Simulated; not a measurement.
# Density of states of CuI

Marshite (CuI), cubic, space group F4̄3m (No. 216); a = 6.063 Å. A PBEsol calculation with spin–orbit coupling by the program (a plane-wave cutoff of 420 eV and 8 × 8 × 8 k-points); the density of states was taken on 14 × 14 × 14 k-points. The curves are smoothed (Gaussian, σ = 0.1 eV). Zero is the top of the valence band. Much of the empty weight without a curve is what the projection leaves unassigned; the run counts them as Cu 4p, though other empty shells have a part in them.

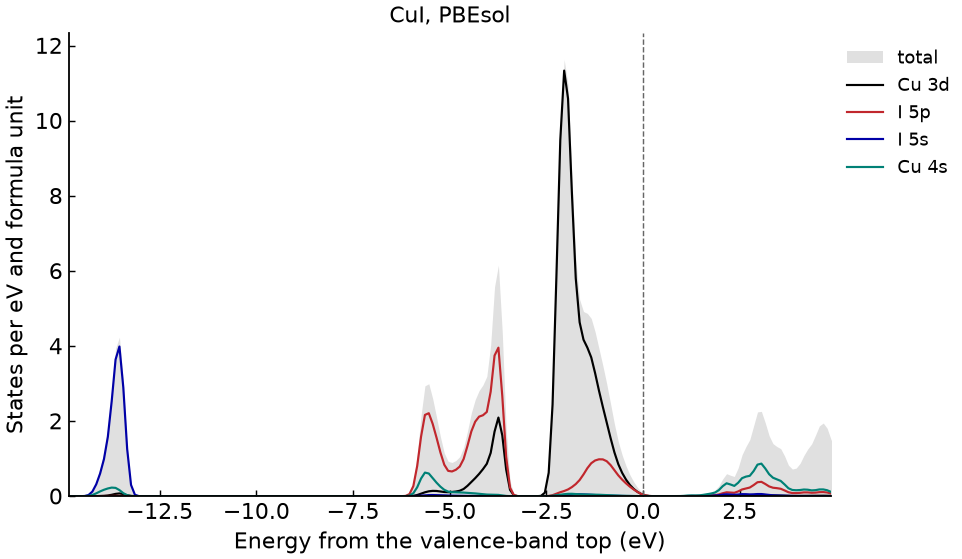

At the top of the valence band, within 1 eV of its edge, the states are a mix of Cu 3d (60 %) and I 5p (37 %). The gap is 0.8 eV wide. Three groups of filled states stand apart in the plot, at least 1.1 eV from each other: 10 electrons per formula unit between −2.4 and 0.0 eV (Cu 3d leads), 6 electrons per formula unit between −5.9 and −3.5 eV (I 5p leads) and 2 electrons per formula unit between −14.2 and −13.3 eV (I 5s leads).

PBEsol as a rule gives too small a gap.

The run (SCF, bands and DOS, PBEsol, spin-orbit, CuI, 2 atoms, k-mesh 8×8×8, cutoff 420 eV, dense mesh 14×14×14) took 64 s on 4 threads of Arm Neoverse N1, shared host.
